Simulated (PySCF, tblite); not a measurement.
# C₁₃H₉FO₂: NMR shifts, part 1 of 2

What do calculations give for the NMR shifts of C₁₃H₉FO₂ (`O=C(F)c1ccc(Oc2ccccc2)cc1`)?

Programs: tblite 0.8.0 and PySCF 2.14.0, with routines of our own; each step states its level. All values are computed. Atoms count from 0.

**The experiment to reproduce.**

From Mengjie Cen, Xi Yang, Shanshan Zhang, Liguang Gan, Long Liu, Tieqiao Chen, Facile synthesis of acyl fluorides through deoxyfluorination of carboxylic acids (Electronic Supplementary Information), for a solution: 19F shift of F2 in CDCl3 against CFCl3 17 ppm.

The runs below are set against these values where they give the same quantity.

## 1. The starting structure

25 atoms, charge 0, multiplicity 1; geometry from: force field, distance geometry or constructed start.

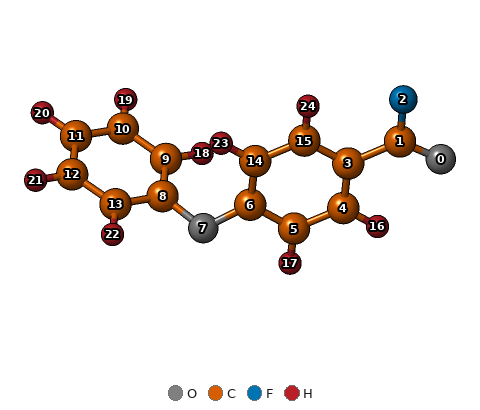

The starting geometry (oxygen grey, carbon orange, fluorine blue, hydrogen red).

## 2. Relaxing the molecule with GFN2-xTB

The job: settings as JSON, then the geometry in Å.

```
{"job": {"kind": "relax", "xc": "GFN2-xTB", "basis": "xTB"}, "charge": 0, "multiplicity": 1}
O      5.495200    -0.727300    -0.134300
C      4.583800    -0.050300    -0.608500
F      4.866000     0.685800    -1.683600
C      3.215200     0.001500    -0.064000
C      2.884900    -0.755900     1.078700
C      1.584300    -0.703500     1.583200
C      0.621900     0.086300     0.952800
O     -0.623800     0.118600     1.535600
C     -1.710400     0.027900     0.692700
C     -1.839600    -0.973900    -0.270100
C     -2.981700    -1.028200    -1.072800
C     -4.002700    -0.093700    -0.894200
C     -3.887600     0.894900     0.091600
C     -2.740800     0.950000     0.884200
C      0.955200     0.858100    -0.163400
C      2.253700     0.804500    -0.670900
H      3.634900    -1.373900     1.564400
H      1.325900    -1.281900     2.469700
H     -1.056400    -1.715000    -0.398400
H     -3.075400    -1.802000    -1.823000
H     -4.893600    -0.133300    -1.513700
H     -4.686000     1.616300     0.230600
H     -2.651500     1.716500     1.663500
H      0.213400     1.490700    -0.636700
H      2.508500     1.402200    -1.550700
```

Launch:

```sh
OMP_NUM_THREADS=2 python large_run.py task.json out
```

The driver reads the jobs from task.json and runs them one after another.

The log of the run:

```text
step      E/eV     max force
  0   -1231.82763    3.580
  1   -1231.87684    4.216
  2   -1231.97600    0.593
  3   -1231.99266    0.450
  4   -1232.01184    0.314
  5   -1232.01631    0.193
  6   -1232.02077    0.109
  7   -1232.02271    0.104
  8   -1232.02486    0.079
  9   -1232.02630    0.077
 10   -1232.02798    0.100
 11   -1232.02961    0.128
 12   -1232.03126    0.105
 13   -1232.03285    0.089
 14   -1232.03450    0.103
 15   -1232.03609    0.086
 16   -1232.03740    0.083
 17   -1232.03847    0.075
 18   -1232.03958    0.089
 19   -1232.04083    0.102
 20   -1232.04194    0.074
 21   -1232.04276    0.062
 22   -1232.04345    0.062
 23   -1232.04424    0.077
 24   -1232.04516    0.073
 25   -1232.04608    0.071
 26   -1232.04704    0.079
 27   -1232.04825    0.082
 28   -1232.04973    0.102
 29   -1232.05119    0.081
 30   -1232.05233    0.074
 31   -1232.05328    0.072
 32   -1232.05443    0.088
 33   -1232.05594    0.106
 34   -1232.05761    0.117
 35   -1232.05931    0.107
 36   -1232.06127    0.107
 37   -1232.06369    0.112
 38   -1232.06638    0.118
 39   -1232.06874    0.118
 40   -1232.07063    0.122
 41   -1232.07237    0.106
 42   -1232.07422    0.104
 43   -1232.07601    0.077
 44   -1232.07759    0.081
 45   -1232.07912    0.105
 46   -1232.08077    0.108
 47   -1232.08246    0.105
 48   -1232.08429    0.074
 49   -1232.08619    0.085
 50   -1232.08759    0.093
 51   -1232.08899    0.065
 52   -1232.08985    0.052
 53   -1232.09040    0.044
 54   -1232.09081    0.047
 55   -1232.09118    0.036
 56   -1232.09151    0.041
 57   -1232.09178    0.035
 58   -1232.09203    0.034
 59   -1232.09235    0.040
 60   -1232.09273    0.033
 61   -1232.09315    0.049
 62   -1232.09359    0.055
 63   -1232.09407    0.051
 64   -1232.09466    0.043
 65   -1232.09530    0.050
 66   -1232.09587    0.049
 67   -1232.09632    0.039
 68   -1232.09674    0.039
 69   -1232.09720    0.039
 70   -1232.09770    0.043
 71   -1232.09817    0.037
 72   -1232.09849    0.027
 73   -1232.09869    0.024
 74   -1232.09881    0.034
 75   -1232.09891    0.023
 76   -1232.09903    0.020
 77   -1232.09915    0.020
```

Step by step:

| step | energy from step 0 (eV) | largest force (eV/Å) |
| --- | --- | --- |
| 0 | 0.0000 | 3.5802 |
| 1 | -0.0492 | 4.2160 |
| 2 | -0.1484 | 0.5928 |
| 3 | -0.1650 | 0.4498 |
| 4 | -0.1842 | 0.3136 |
| 5 | -0.1887 | 0.1926 |
| 6 | -0.1931 | 0.1089 |
| 7 | -0.1951 | 0.1042 |
| 8 | -0.1972 | 0.0793 |
| 13 | -0.2052 | 0.0890 |
| 19 | -0.2132 | 0.1020 |
| 25 | -0.2185 | 0.0717 |
| 31 | -0.2257 | 0.0712 |
| 37 | -0.2361 | 0.1128 |
| 43 | -0.2484 | 0.0768 |
| 49 | -0.2586 | 0.0849 |
| 55 | -0.2635 | 0.0356 |
| 61 | -0.2655 | 0.0495 |
| 67 | -0.2687 | 0.0391 |
| 73 | -0.2711 | 0.0244 |
| 74 | -0.2712 | 0.0336 |
| 75 | -0.2713 | 0.0234 |
| 76 | -0.2714 | 0.0202 |
| 77 | -0.2715 | 0.0199 |

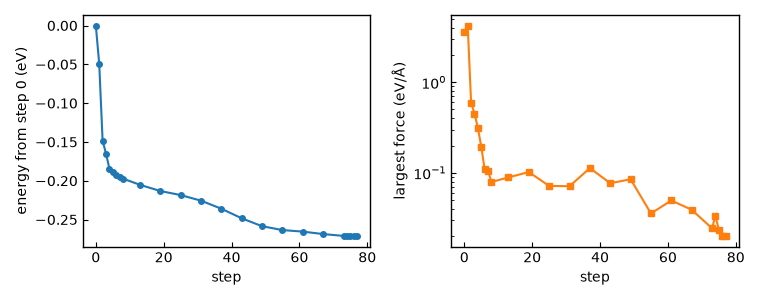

Energy and largest force along the relaxation.

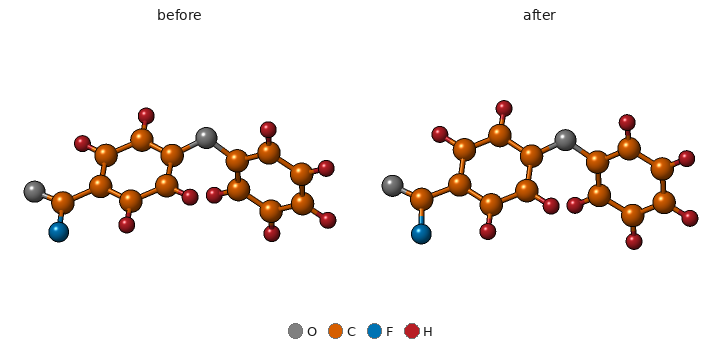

Before and after, at one scale.

Close pairs (by a distance rule), those that changed most:

| bond | before (Å) | after (Å) | change (Å) |
| --- | --- | --- | --- |
| O0–C1 | 1.230 | 1.186 | -0.044 |
| C1–F2 | 1.333 | 1.374 | +0.041 |
| C6–O7 | 1.376 | 1.353 | -0.023 |
| C4–C5 | 1.396 | 1.374 | -0.022 |
| C1–C3 | 1.474 | 1.455 | -0.018 |
| C14–C15 | 1.395 | 1.377 | -0.018 |
| C13–H22 | 1.097 | 1.079 | -0.018 |
| C11–C12 | 1.401 | 1.385 | -0.016 |

The end geometry stands in the next job.

## 3. Geometry optimisation at PBE0-D3(BJ)/def2-SVP

The job: settings as JSON, then the geometry in Å.

```
{"job": {"xc": "PBE0", "basis": "def2-SVP", "d3": "d3bj", "grid": 1, "kind": "geom"}, "charge": 0, "multiplicity": 1}
O      5.594339    -0.462220     0.047236
C      4.622492    -0.049980    -0.493216
F      4.748615     0.473256    -1.757313
C      3.246313    -0.013812    -0.020697
C      2.964320    -0.518823     1.254069
C      1.673111    -0.536686     1.724491
C      0.629004    -0.057251     0.925763
O     -0.613712    -0.094261     1.458561
C     -1.723667    -0.030124     0.639348
C     -1.841656    -0.815863    -0.501440
C     -2.998544    -0.753682    -1.256270
C     -4.037186     0.079862    -0.877510
C     -3.922698     0.845987     0.270110
C     -2.768866     0.796143     1.030860
C      0.912443     0.481941    -0.330768
C      2.207701     0.503352    -0.797322
H      3.776692    -0.901909     1.852708
H      1.438993    -0.922035     2.704317
H     -1.033368    -1.472720    -0.787585
H     -3.087060    -1.360509    -2.144293
H     -4.934235     0.130286    -1.475069
H     -4.731714     1.494034     0.571258
H     -2.661616     1.388596     1.925999
H      0.113418     0.890524    -0.931195
H      2.420319     0.920380    -1.769356
```

The log of the run:

```text
step   0  E = -749.74308629  max force = 0.020225
step   1  E = -749.74531284  max force = 0.011794
step   2  E = -749.74542819  max force = 0.010715
step   3  E = -749.74595409  max force = 0.002618
step   4  E = -749.74583901  max force = 0.006638
step   5  E = -749.74609398  max force = 0.000850
step   6  E = -749.74611450  max force = 0.000829
step   7  E = -749.74614383  max force = 0.000706
step   8  E = -749.74617427  max force = 0.000734
step   9  E = -749.74621151  max force = 0.000812
step  10  E = -749.74624255  max force = 0.000780
step  11  E = -749.74626278  max force = 0.000724
step  12  E = -749.74626444  max force = 0.000252
optimisation converged
```

It took 3.7 min on 2 threads of Arm Neoverse V1, shared host; peak memory 1.6 GiB.

Along the way: (the energy doesn't fall at every step)

| step | energy from step 0 (eV) | largest force component (eV/Å) |
| --- | --- | --- |
| 0 | 0.0000 | 1.0400 |
| 1 | -0.0606 | 0.6065 |
| 2 | -0.0637 | 0.5510 |
| 3 | -0.0780 | 0.1346 |
| 4 | -0.0749 | 0.3413 |
| 5 | -0.0818 | 0.0437 |
| 6 | -0.0824 | 0.0426 |
| 7 | -0.0832 | 0.0363 |
| 8 | -0.0840 | 0.0377 |
| 9 | -0.0850 | 0.0418 |
| 10 | -0.0859 | 0.0401 |
| 11 | -0.0864 | 0.0372 |
| 12 | -0.0865 | 0.0130 |

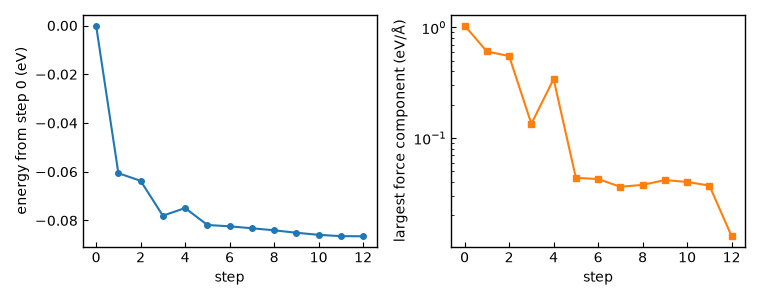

Energy and force, step by step.

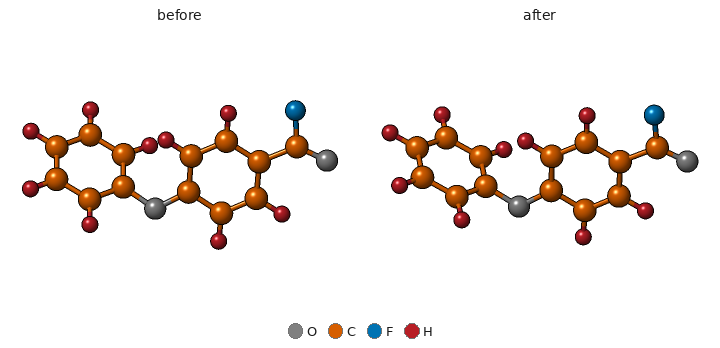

The geometry before (left) and after (right).

Close pairs (by a distance rule), those that changed most:

| bond | before (Å) | after (Å) | change (Å) |
| --- | --- | --- | --- |
| C1–F2 | 1.374 | 1.345 | -0.029 |
| C1–C3 | 1.455 | 1.471 | +0.015 |
| C10–H19 | 1.079 | 1.092 | +0.013 |
| C11–H20 | 1.079 | 1.092 | +0.013 |
| C12–H21 | 1.079 | 1.092 | +0.013 |
| C13–H22 | 1.079 | 1.091 | +0.013 |
| C5–H17 | 1.079 | 1.091 | +0.013 |
| C4–H16 | 1.079 | 1.092 | +0.012 |

The end geometry stands in the next job.

| at the end point | value |
| --- | --- |
| point group (found at 0.08 Å tolerance) | C1 |
| rotational constants (GHz, main isotopes) | 1.610, 0.224, 0.211 |
| dipole moment (D) | 4.98 |

## 4. NMR shifts: GIAO PBE0/pcSseg-2

The job: settings as JSON, then the geometry in Å.

```
{"job": {"kind": "nmr", "xc": "PBE0", "basis": "pcSseg-2", "pop": true}, "charge": 0, "multiplicity": 1}
O      5.611676    -0.207752     0.080792
C      4.639583     0.214608    -0.455178
F      4.747724     0.915806    -1.597715
C      3.242695     0.068313    -0.019542
C      2.988505    -0.618701     1.177201
C      1.691178    -0.788619     1.625553
C      0.624505    -0.273528     0.875572
O     -0.611781    -0.464954     1.386942
C     -1.723819    -0.215048     0.619301
C     -2.054480    -1.069142    -0.432255
C     -3.215428    -0.828477    -1.162340
C     -4.039382     0.250978    -0.841249
C     -3.699409     1.093364     0.216051
C     -2.536566     0.865240     0.950328
C      0.863868     0.417615    -0.317777
C      2.171315     0.585134    -0.756337
H      3.833323    -1.016912     1.742777
H      1.469071    -1.319179     2.552803
H     -1.402648    -1.914112    -0.663887
H     -3.481986    -1.495432    -1.985482
H     -4.950661     0.432607    -1.414960
H     -4.343206     1.937361     0.474053
H     -2.249193     1.509052     1.783562
H      0.030356     0.822661    -0.893164
H      2.367645     1.125565    -1.683378
```

Method: GIAO PBE0/pcSseg-2 NMR shielding, non-relativistic, gas phase.

The log of the run:

```text
start: PBE on a coarse grid of 21967 points
cycle   1  E = -750.2261880050  dE =  2.627e+00  |g| = 1.212e+00  |ddm| = 4.386e+00
cycle   2  E = -749.0301271587  dE =  1.196e+00  |g| = 2.694e+00  |ddm| = 9.298e+00
cycle   3  E = -750.4129621527  dE = -1.383e+00  |g| = 7.052e-01  |ddm| = 8.526e+00
cycle   4  E = -750.5102163464  dE = -9.725e-02  |g| = 1.663e-01  |ddm| = 8.552e-01
cycle   5  E = -750.5128438983  dE = -2.628e-03  |g| = 9.706e-02  |ddm| = 2.234e-01
cycle   6  E = -750.5147210546  dE = -1.877e-03  |g| = 2.746e-02  |ddm| = 1.192e-01
cycle   7  E = -750.5148818408  dE = -1.608e-04  |g| = 1.096e-02  |ddm| = 3.429e-02
cycle   8  E = -750.5149087756  dE = -2.693e-05  |g| = 3.762e-03  |ddm| = 1.269e-02
final grid: 208472 points
cycle   9  E = -750.5337915611  dE = -1.048e-02  |g| = 8.436e-02  |ddm| = 8.060e-01
cycle  10  E = -750.5316333730  dE =  2.158e-03  |g| = 1.388e-01  |ddm| = 1.774e-01
cycle  11  E = -750.5350875853  dE = -3.454e-03  |g| = 1.980e-02  |ddm| = 1.154e-01
cycle  12  E = -750.5351589347  dE = -7.135e-05  |g| = 8.249e-03  |ddm| = 2.585e-02
cycle  13  E = -750.5351694908  dE = -1.056e-05  |g| = 1.652e-03  |ddm| = 7.991e-03
cycle  14  E = -750.5351686353  dE =  8.555e-07  |g| = 5.957e-04  |ddm| = 3.477e-03
cycle  15  E = -750.5351689303  dE = -2.950e-07  |g| = 2.436e-04  |ddm| = 2.158e-03
cycle  16  E = -750.5351692724  dE = -3.421e-07  |g| = 7.475e-05  |ddm| = 9.183e-04
converged SCF energy = -750.5351692724

GIAO shielding tensors (ppm)
atom      isotropic    diamagn.    paramagn.     s11        s22        s33       span
  0 O      -78.545     392.367    -470.912   -332.234   -182.139    278.737    610.971
  1 C       17.300     248.047    -230.747    -93.103     41.932    103.071    196.174
  2 F      165.706     469.179    -303.472    -47.341    258.282    286.178    333.519
  3 C       57.389     254.549    -197.161    -31.519     46.430    157.255    188.774
  4 C       37.774     255.953    -218.179    -75.356     15.237    173.442    248.798
  5 C       57.631     260.174    -202.543    -32.688     42.959    162.622    195.309
  6 C        7.972     256.752    -248.780    -83.083     -0.070    107.070    190.153
  7 O      146.410     387.310    -240.900     68.445    169.133    201.652    133.206
  8 C       18.899     259.611    -240.711    -82.114     30.810    108.003    190.117
  9 C       52.562     259.713    -207.152    -44.676     35.746    166.615    211.291
 10 C       43.983     252.916    -208.932    -69.262     28.227    172.986    242.247
 11 C       48.969     250.433    -201.463    -63.294     33.788    176.414    239.708
 12 C       43.604     251.211    -207.607    -69.948     27.784    172.978    242.926
 13 C       52.353     259.130    -206.777    -46.553     39.631    163.980    210.532
 14 C       63.640     263.240    -199.600    -23.230     39.695    174.455    197.685
 15 C       40.648     257.387    -216.739    -65.909     15.121    172.732    238.641
 16 H       22.668      31.100      -8.432     19.056     21.759     27.190      8.134
 17 H       23.764      34.113     -10.349     20.443     22.970     27.880      7.437
 18 H       23.980      36.527     -12.547     20.709     21.712     29.520      8.811
 19 H       23.514      29.845      -6.331     20.352     23.292     26.898      6.546
 20 H       23.689      25.986      -2.297     20.696     23.909     26.462      5.766
 21 H       23.453      27.788      -4.335     20.304     23.404     26.650      6.347
 22 H       23.809      34.669     -10.860     20.403     22.602     28.422      8.019
 23 H       24.732      40.141     -15.409     19.510     21.896     32.791     13.281
 24 H       23.163      34.106     -10.943     18.940     21.740     28.810      9.870
```

Run time: 74 s. Hardware: 2 threads of Arm Neoverse V1, shared host; peak memory 1.7 GiB.

Shifts follow as δ = σ(reference) − σ, with reference shieldings (ppm) from runs at the same level and on the same kind of geometry: 1H TMS 31.25, 13C TMS 184.1, 19F CFCl3 175.8, 17O H2O 328.2. The references are single molecules in the gas phase, so shifts against H2O, NH3, PH3, H3PO4 or CFCl3 are not on the usual liquid scales and can be off by tens of ppm. Atoms listed in one row are averaged.

| atoms | environment | σ (ppm) | δ (ppm) | measured |
| --- | --- | --- | --- | --- |
| C6 | aromatic carbon bearing oxygen | 8.0 | 176.2 | – |
| C1 | carbonyl carbon | 17.3 | 166.8 | – |
| C8 | aromatic carbon bearing oxygen | 18.9 | 165.2 | – |
| C4, C15 | aromatic CH | 39.2 | 144.9 | – |
| C10, C12 | aromatic CH | 43.8 | 140.3 | – |
| C11 | aromatic CH | 49.0 | 135.2 | – |
| C9, C13 | aromatic CH | 52.5 | 131.7 | – |
| C3 | substituted aromatic carbon | 57.4 | 126.7 | – |
| C5, C14 | aromatic CH | 60.6 | 123.5 | – |
| H16, H24 | hydrogen on an aromatic CH | 22.92 | 8.33 | – |
| H19, H21 | hydrogen on an aromatic CH | 23.48 | 7.76 | – |
| H20 | hydrogen on an aromatic CH | 23.69 | 7.56 | – |
| H18, H22 | hydrogen on an aromatic CH | 23.89 | 7.35 | – |
| H17, H23 | hydrogen on an aromatic CH | 24.25 | 7.00 | – |
| O0 | carbonyl oxygen | -78.5 | 406.7 | – |
| O7 | ether oxygen | 146.4 | 181.7 | – |
| F2 | fluorine bonded to C | 165.7 | 10.1 | 17.0 |

Measured values: solution, CDCl3; Mengjie Cen, Xi Yang, Shanshan Zhang, Liguang Gan, Long Liu, Tieqiao Chen, Facile synthesis of acyl fluorides through deoxyfluorination of carboxylic acids (Electronic Supplementary Information), against CFCl3.

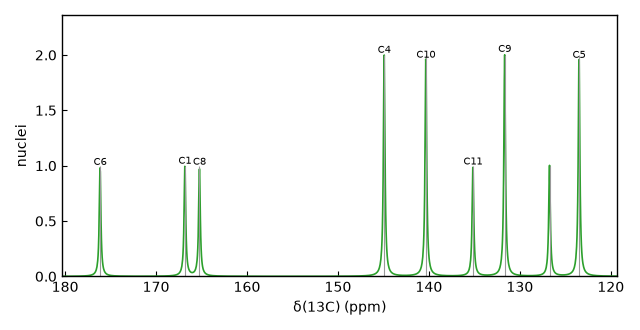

13C lines at the computed shifts, without couplings. Lines are broadened to a width of 0.21 ppm (Lorentzian).

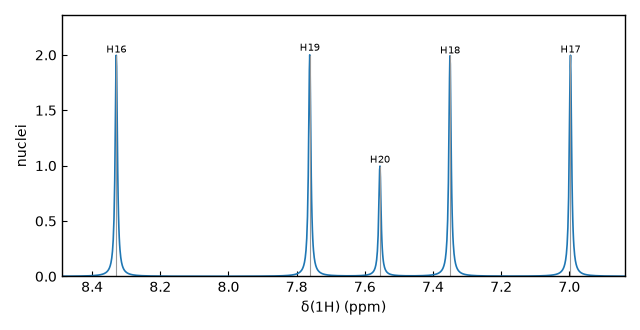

1H lines at the computed shifts, without couplings. Lines are broadened to a width of 0.01 ppm (Lorentzian).

Charges from the same density, by scheme (e):

| atoms | Mulliken | IAO | Hirshfeld | ESP fit |
| --- | --- | --- | --- | --- |
| O0 | -0.36 | -0.42 | -0.24 | -0.47 |
| C1 | 0.53 | 0.61 | 0.22 | 0.68 |
| F2 | -0.25 | -0.29 | -0.09 | -0.25 |
| C3 | 0.07 | -0.11 | -0.04 | -0.14 |
| C4, C15 | -0.12 | -0.11 | -0.03 | -0.06 |
| C5, C14 | -0.09 | -0.20 | -0.07 | -0.37 |
| C6 | 0.42 | 0.23 | 0.09 | 0.56 |
| O7 | -0.39 | -0.30 | -0.09 | -0.49 |
| C8 | 0.27 | 0.19 | 0.07 | 0.59 |
| C9, C13 | -0.08 | -0.18 | -0.06 | -0.34 |
| C10, C12 | -0.03 | -0.14 | -0.04 | -0.06 |
| C11 | 0.02 | -0.16 | -0.05 | -0.21 |

ESP fit charges:

O0 -0.47; C1 0.68; F2 -0.25; C3 -0.14; C4 -0.06; C5 -0.33; C6 0.56; O7 -0.49; C8 0.59; C9 -0.33; C10 -0.06; C11 -0.21; C12 -0.06; C13 -0.34; C14 -0.40; C15 -0.05; H16 0.14; H17 0.18; H18 0.16; H19 0.13; H20 0.14; H21 0.13; H22 0.17; H23 0.17; H24 0.15

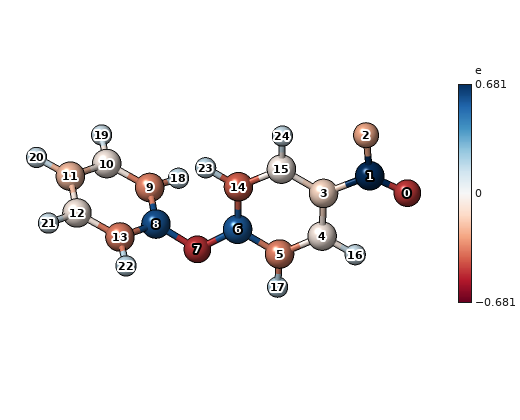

ESP fit charges, as colours on the atoms.

Mayer bond orders: O0–C1 1.98, C1–F2 0.90, C1–C3 1.10, C3–C4 1.32, C4–C5 1.43, C5–C6 1.34, C6–O7 1.02, O7–C8 0.83, C8–C9 1.43, C9–C10 1.39, C10–C11 1.39, C11–C12 1.41, C12–C13 1.38, C6–C14 1.37, C14–C15 1.41, C15–C3 1.37, C13–C8 1.44.

Ring of atoms C3, C4, C5, C6, C14, C15: NICS(0) -8.5, NICS(1) -9.1, NICS(1)zz -24.5 ppm (means of both faces).

Ring of atoms C8, C9, C10, C11, C12, C13: NICS(0) -9.1, NICS(1) -9.6, NICS(1)zz -28.6 ppm (means of both faces).

(Continued in part 2 of 2.)
